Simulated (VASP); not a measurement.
# The band structure of GaCuSe₂, by element

GaCuSe₂ in the tetragonal space group I4̄2d, a = 5.619 Å and c = 11.026 Å. Calculated in VASP with the PBE functional (4 × 4 × 4 k-points). The size of the dots shows how much of each state lies on each element, as shares of the weight projected on atoms.

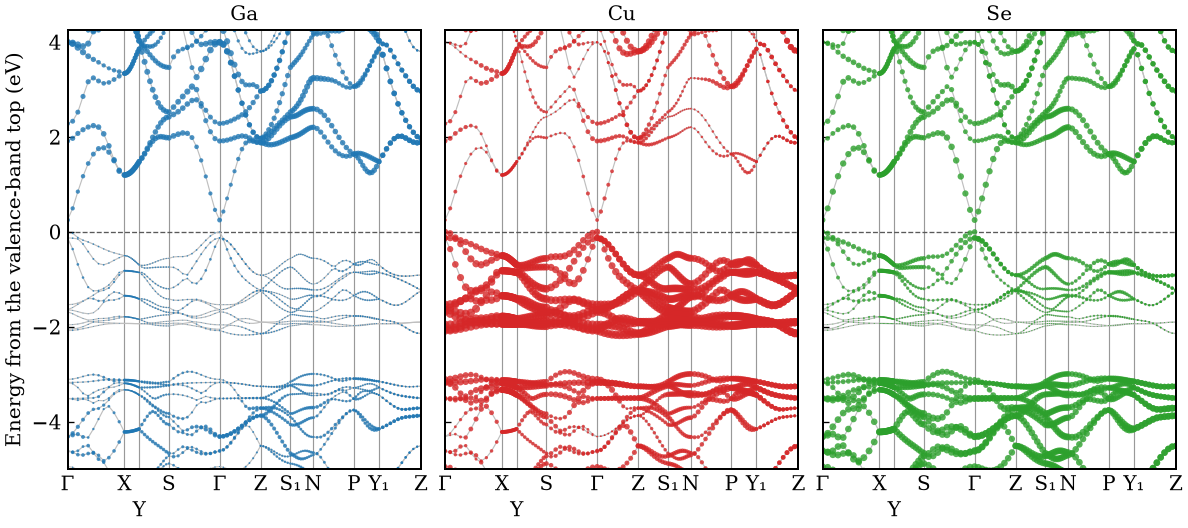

At the valence-band top, at Γ, 56 % of the weight lies on Cu, 41 % on Se and 3 % on Ga. At the conduction-band bottom, at Γ, 48 % of the weight lies on Se, 33 % on Ga and 19 % on Cu. Both band edges lie at Γ on this path. The smallest gap on the path, 0.25 eV, is a vertical one to within 0.01 eV. Gaps from PBE tend to fall short of measured ones, often by a third or more. The run leaves out spin–orbit coupling, which splits some of these bands by up to a few tenths of an eV.

The run (VASP, SCF and bands, PBE, GaCuSe2, 8 atoms, k-mesh 4×4×4, cutoff 400 eV) took 76 s on 8 MPI ranks of Intel Xeon 6975P-C (Granite Rapids), shared host.
